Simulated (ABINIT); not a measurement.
# Zero-point renormalisation of the gap of SiC (scaled on purpose to 1.08 of the tabulated volume) by perturbation theory, part 2 of 3

Wanted: Fan–Migdal and Debye–Waller terms at the band edges of SiC (scaled on purpose to 1.08 of the tabulated volume), and their convergence with the wavevector mesh.

ABINIT 10.8.3; DFT PBE, scalar-relativistic, plane waves, PseudoDojo norm-conserving pseudopotentials.

So far. Step 3 (Linear response on the coarse mesh): The ε∞ is isotropic, 7.30. Step 6 (The electron–phonon self-energy, k-mesh 8×8×8, fine …): On the mass shell the zero-point shift moves by +84 meV from the mesh before.

## 7. The electron–phonon self-energy, k-mesh 16×16×16, fine mesh 16×16×16

A denser mesh for the sum, with the potentials interpolated from the coarse one.

eph_q16.abi

```
# electron-phonon self-energy
optdriver 7
eph_task 4
getddb_filepath "merged_DDB"
getdvdb_filepath "merged_DVDB"
getwfk_filepath "nscf16_14o_WFK"
getpot_filepath "gso_POT"
ddb_ngqpt 4 4 4
eph_ngqpt_fine 16 16 16
eph_stern 1
eph_intmeth 1
zcut 0.01 eV
tmesh 0.0 100.0 9
gw_qprange 0
symsigma 1
eph_frohl_ntheta 12
nfreqsp 241
freqspmax 2.4 eV
prtphdos 0
mixprec 1
boxcutmin 1.1
tolwfr 1.0d-14

# basis, mesh and filling
ecut 41.0
ngkpt 16 16 16
nshiftk 1
shiftk 0.0 0.0 0.0
istwfk *1
occopt 1
nband 14
nstep 100
diemac 9.0
prtebands 0
prtgsr 0

# cell and atoms
acell 3*1.0 Angstrom
rprim 
    -2.235622553 0.0 2.235622553
    0.0 2.235622553 2.235622553
    -2.235622553 2.235622553 0.0
ntypat 2
znucl 14 6
natom 2
typat 1 2
xred 
    0.0 0.0 0.0
    0.25 0.25 0.25
pp_dirpath "./pseudo"
pseudos "Si.upf, C.upf"
```

Started as:

```console
> OMP_NUM_THREADS=1 mpirun -n 5 abinit eph_q16.abi > eph_q16.log
```

Numbers of over 12 decimals in the logs are rounded to 6 here.

The log of the run:

```text
- input  file    -> eph_q16.abi
- output file    -> eph_q16.abo
- root for input  files -> eph_q16i
- root for output files -> eph_q16o

 Symmetries : space group F-4 3 m (#216); Bravais cF (face-center cubic)
================================================================================
 Values of the parameters that define the memory need of the present run
     intxc =       0    ionmov =       0      iscf =       7    lmnmax =       6
     lnmax =       6     mgfft =      20  mpssoang =       3    mqgrid =    3001
[...]
tolwfr      1.00000000E-14
            tmesh      0.00000000E+00  1.00000000E+02  9.00000000E+00
            typat      1  2
           xangst      0.0000000000E+00  0.0000000000E+00  0.0000000000E+00
[...]
xcart      0.0000000000E+00  0.0000000000E+00  0.0000000000E+00
                      -2.1123571730E+00  2.1123571730E+00  2.1123571730E+00
             xred      0.0000000000E+00  0.0000000000E+00  0.0000000000E+00
                       2.5000000000E-01  2.5000000000E-01  2.5000000000E-01
             zcut      3.67493222E-04 Hartree
            znucl       14.00000    6.00000

================================================================================
```

Wall time 32 s (5 MPI ranks of Intel Xeon at 2.80GHz (Skylake/Cascade Lake), shared host); peak memory 0.16 GiB; 2.7 min of CPU time.

Bands 1 to 4 are filled; E_QP and Z are left blank where the level sits near a pole and the linearised equation fails. Self energy, by row:

```
T (K)   k1   k2  k3  band  E_KS (eV)  E_QP (eV)  E_QP - E_KS (eV)  Re Sigma(E_KS) (eV)  Im Sigma(E_KS) (eV)      Z  Fan-Migdal (eV)  Debye-Waller (eV)
    0    0    0   0     2       6.09      6.178             0.088                0.107               -0.002  0.826           -1.408              1.515
    0    0    0   0     3       6.09      6.178             0.088                0.107               -0.002  0.826           -1.408              1.515
    0    0    0   0     4       6.09      6.178             0.088                0.107               -0.002  0.826           -1.408              1.515
    0    0    0   0     5      11.42          -                 -               -0.075               -0.091      -           -0.363              0.287
  300    0    0   0     2       6.09      6.187             0.097                0.123               -0.004  0.788           -1.925              2.048
  300    0    0   0     3       6.09      6.187             0.097                0.123               -0.004  0.788           -1.925              2.048
  300    0    0   0     4       6.09      6.187             0.097                0.123               -0.004  0.788           -1.925              2.048
  300    0    0   0     5      11.42          -                 -               -0.089               -0.115      -           -0.482              0.393
  600    0    0   0     2       6.09      6.212             0.121                0.171               -0.011  0.711           -3.049               3.22
  600    0    0   0     3       6.09      6.212             0.121                0.171               -0.011  0.711           -3.049               3.22
  600    0    0   0     4       6.09      6.212             0.121                0.171               -0.011  0.711           -3.049               3.22
  600    0    0   0     5      11.42          -                 -               -0.122               -0.174      -           -0.743              0.622
    0  0.5  0.5   0     3      3.051      3.063             0.012                0.023               -0.069  0.527           -0.902              0.926
    0  0.5  0.5   0     4      3.051      3.063             0.012                0.023               -0.069  0.527           -0.902              0.926
    0  0.5  0.5   0     5      7.517      7.455            -0.062               -0.066               -0.001  0.938            -0.14              0.074
  300  0.5  0.5   0     3      3.051      3.063             0.012                0.023               -0.078   0.51           -1.233              1.256
  300  0.5  0.5   0     4      3.051      3.063             0.012                0.023               -0.078   0.51           -1.233              1.256
  300  0.5  0.5   0     5      7.517      7.448            -0.069               -0.075               -0.001  0.925           -0.186              0.111
  600  0.5  0.5   0     3      3.051          -                 -                0.025               -0.109      -           -1.954              1.979
  600  0.5  0.5   0     4      3.051          -                 -                0.025               -0.109      -           -1.954              1.979
  600  0.5  0.5   0     5      7.517      7.426            -0.091               -0.104               -0.001  0.877            -0.29              0.186
```

Non-adiabatic Allen-Heine-Cardona theory, fixed cell. The shift of the fundamental gap, on the mass shell by temperature:

```
temperature (K)  shift of the fundamental gap, on the mass shell (meV)
              0                                                   -173
            100                                                   -174
            200                                                   -182
            300                                                   -198
            400                                                   -220
            500                                                   -246
            600                                                   -275
            700                                                   -305
            800                                                   -336
```

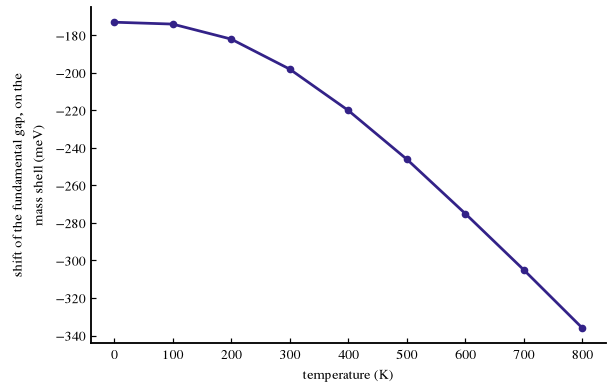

Shift of the fundamental gap, on the mass shell against temperature.

On the mass shell the zero-point shift moves by +20 meV from the mesh before.

## 8. Bands for the sum, k-mesh 24×24×24

Against step 4, at the same geometry, the k-mesh changes.

nscf24_14.abi

```
# bands on the mesh of the sum
iscf -2
getden_filepath "gso_DEN"
tolwfr 1.0d-16
nbdbuf 4
prtwf 1

# basis, mesh and filling
ecut 41.0
ngkpt 24 24 24
nshiftk 1
shiftk 0.0 0.0 0.0
istwfk *1
occopt 1
nband 18
nstep 100
diemac 9.0
prtebands 0
prtgsr 0

# cell and atoms
acell 3*1.0 Angstrom
rprim 
    -2.235622553 0.0 2.235622553
    0.0 2.235622553 2.235622553
    -2.235622553 2.235622553 0.0
ntypat 2
znucl 14 6
natom 2
typat 1 2
xred 
    0.0 0.0 0.0
    0.25 0.25 0.25
pp_dirpath "./pseudo"
pseudos "Si.upf, C.upf"
```

The mesh is denser.

Started as:

```console
> OMP_NUM_THREADS=1 mpirun -n 5 abinit nscf24_14.abi > nscf24_14.log
```

The log of the run:

```text
- input  file    -> nscf24_14.abi
- output file    -> nscf24_14.abo
- root for input  files -> nscf24_14i
- root for output files -> nscf24_14o

 Symmetries : space group F-4 3 m (#216); Bravais cF (face-center cubic)
================================================================================
 Values of the parameters that define the memory need of the present run
     intxc =       0    ionmov =       0      iscf =      -2    lmnmax =       6
     lnmax =       6     mgfft =      36  mpssoang =       3    mqgrid =    3001
[...]
[...]
                       outvars : Printing only first  50 k-points.
           xangst      0.0000000000E+00  0.0000000000E+00  0.0000000000E+00
[...]
xcart      0.0000000000E+00  0.0000000000E+00  0.0000000000E+00
                      -2.1123571730E+00  2.1123571730E+00  2.1123571730E+00
             xred      0.0000000000E+00  0.0000000000E+00  0.0000000000E+00
                       2.5000000000E-01  2.5000000000E-01  2.5000000000E-01
            znucl       14.00000    6.00000

================================================================================
```

Elapsed: 2 min, on 5 MPI ranks; peak memory 0.12 GiB.

## 9. Self-energy, k-mesh 24×24×24, fine mesh 24×24×24

A denser mesh for the sum, with the potentials interpolated from the coarse one.

eph_q24.abi, as its differences from eph_q16.abi of step 7:

```diff
@@ -5,6 +5,6 @@
 getdvdb_filepath "merged_DVDB"
-getwfk_filepath "nscf16_14o_WFK"
+getwfk_filepath "nscf24_14o_WFK"
 getpot_filepath "gso_POT"
 ddb_ngqpt 4 4 4
-eph_ngqpt_fine 16 16 16
+eph_ngqpt_fine 24 24 24
 eph_stern 1
@@ -25,3 +25,3 @@
 ecut 41.0
-ngkpt 16 16 16
+ngkpt 24 24 24
 nshiftk 1
```

Started as:

```console
> OMP_NUM_THREADS=1 mpirun -n 5 abinit eph_q24.abi > eph_q24.log
```

The log of the run:

```text
- input  file    -> eph_q24.abi
- output file    -> eph_q24.abo
- root for input  files -> eph_q24i
- root for output files -> eph_q24o

 Symmetries : space group F-4 3 m (#216); Bravais cF (face-center cubic)
================================================================================
 Values of the parameters that define the memory need of the present run
     intxc =       0    ionmov =       0      iscf =       7    lmnmax =       6
     lnmax =       6     mgfft =      20  mpssoang =       3    mqgrid =    3001
[...]
tolwfr      1.00000000E-14
            tmesh      0.00000000E+00  1.00000000E+02  9.00000000E+00
            typat      1  2
           xangst      0.0000000000E+00  0.0000000000E+00  0.0000000000E+00
[...]
xcart      0.0000000000E+00  0.0000000000E+00  0.0000000000E+00
                      -2.1123571730E+00  2.1123571730E+00  2.1123571730E+00
             xred      0.0000000000E+00  0.0000000000E+00  0.0000000000E+00
                       2.5000000000E-01  2.5000000000E-01  2.5000000000E-01
             zcut      3.67493222E-04 Hartree
            znucl       14.00000    6.00000

================================================================================
```

Wall time 81 s (5 MPI ranks); peak memory 0.27 GiB.

Bands 1 to 4 are filled; E_QP and Z are left blank where the level sits near a pole and the linearised equation fails. Self energy, by row:

```
T (K)   k1   k2  k3  band  E_KS (eV)  E_QP (eV)  E_QP - E_KS (eV)  Re Sigma(E_KS) (eV)  Im Sigma(E_KS) (eV)      Z  Fan-Migdal (eV)  Debye-Waller (eV)
    0    0    0   0     2       6.09      6.175             0.085                0.106               -0.002  0.806           -1.411              1.516
    0    0    0   0     3       6.09      6.175             0.085                0.106               -0.002  0.806           -1.411              1.516
    0    0    0   0     4       6.09      6.175             0.085                0.106               -0.002  0.806           -1.411              1.516
    0    0    0   0     5      11.42          -                 -               -0.083               -0.088      -           -0.371              0.288
  300    0    0   0     2       6.09      6.188             0.098                0.122               -0.005  0.803           -1.949              2.071
  300    0    0   0     3       6.09      6.188             0.098                0.122               -0.005  0.803           -1.949              2.071
  300    0    0   0     4       6.09      6.188             0.098                0.122               -0.005  0.803           -1.949              2.071
  300    0    0   0     5      11.42          -                 -               -0.103               -0.116      -             -0.5              0.397
  600    0    0   0     2       6.09      6.233             0.143                0.169               -0.017  0.843           -3.096              3.265
  600    0    0   0     3       6.09      6.233             0.143                0.169               -0.017  0.843           -3.096              3.265
  600    0    0   0     4       6.09      6.233             0.143                0.169               -0.017  0.843           -3.096              3.265
  600    0    0   0     5      11.42      11.33             -0.09               -0.146               -0.192  0.619           -0.776               0.63
    0  0.5  0.5   0     3      3.051          -                 -                0.032               -0.081      -           -0.895              0.927
    0  0.5  0.5   0     4      3.051          -                 -                0.032               -0.081      -           -0.895              0.927
    0  0.5  0.5   0     5      7.517      7.458            -0.059               -0.064               -0.001  0.923           -0.138              0.074
  300  0.5  0.5   0     3      3.051          -                 -                0.033               -0.098      -           -1.237               1.27
  300  0.5  0.5   0     4      3.051          -                 -                0.033               -0.098      -           -1.237               1.27
  300  0.5  0.5   0     5      7.517       7.45            -0.067               -0.074               -0.002  0.904           -0.186              0.113
  600  0.5  0.5   0     3      3.051          -                 -                0.034               -0.146      -           -1.972              2.007
  600  0.5  0.5   0     4      3.051          -                 -                0.034               -0.146      -           -1.972              2.007
  600  0.5  0.5   0     5      7.517      7.432            -0.085               -0.109               -0.007  0.784           -0.297              0.189
```

Non-adiabatic Allen-Heine-Cardona theory, fixed cell. The shift of the fundamental gap, on the mass shell by temperature:

```
temperature (K)  shift of the fundamental gap, on the mass shell (meV)
              0                                                   -170
            100                                                   -171
            200                                                   -179
            300                                                   -196
            400                                                   -220
            500                                                   -247
            600                                                   -278
            700                                                   -311
            800                                                   -345
```

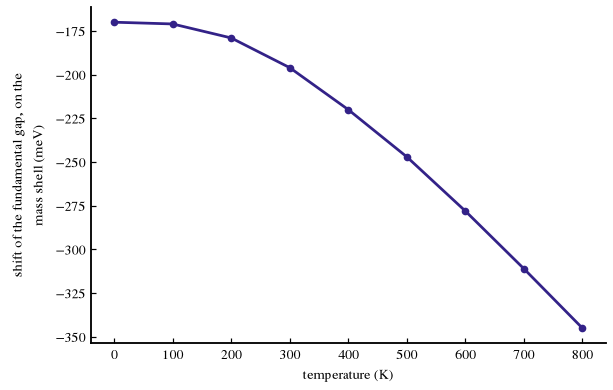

Shift of the fundamental gap, on the mass shell against temperature.

On the mass shell the zero-point shift moves by +3 meV from the mesh before.

(Part 2 of 3 ends here.)

[Launcher and loader lines and one remark on files are left out of these logs.]

[Logs are printed without paths, hosts, clocks, repeated set-up lines and the standing remarks that a program may print on its own settings, such as how far it seeks lower states.]

[Hosts, paths, dates, database ids (printed as entryN), source tags and the programs' standing remarks are cut or masked in the printed files.]
